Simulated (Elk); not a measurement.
# How BN refracts light

Qingsongite (BN), space group F4̄3m (No. 216); a = 3.615 Å. The response was computed with PBEsol in Elk, for independent particles, on a mesh of 22 × 22 × 22 k-points, with Lorentzian lines of 0.20 eV full width, widened afterwards by a Gaussian of 0.41 eV to dampen the ripples of the k-mesh. The curves follow from the dielectric function.

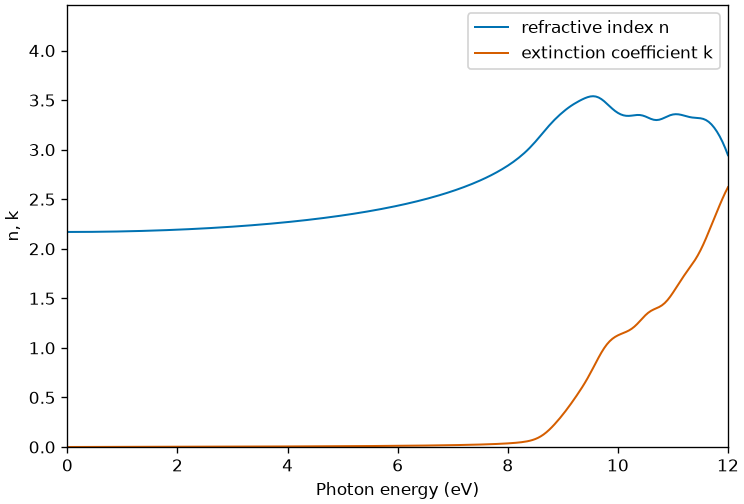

Far below the gap n is 2.17, and at 3 eV it has grown to 2.22. The smallest vertical gap on the mesh is 8.79 eV.

Weak waves in the curves can still stem from the k-mesh. Excitons, which would raise the index near the gap, are left out. Local fields are left out too. The smallest gap of all, 4.30 eV on the mesh, is indirect; the weak absorption that sets in there needs phonons and is missing here. Since PBEsol tends to underestimate gaps, a measured index is probably lower.

Wall times in the study that this comes from, which may hold more runs than are used here (Elk, PBEsol, LAPW, BN, 2 atoms, k-mesh 22×22×22), all on 4 threads of Intel Xeon Platinum 8259CL at 2.50GHz (Skylake/Cascade Lake), shared host:

| run | wall time |
| --- | --- |
| SCF | 78 s |
| independent-particle spectrum | 26 s |

Each time is that of one step. Some steps read the files of earlier runs, which need not all be listed here.
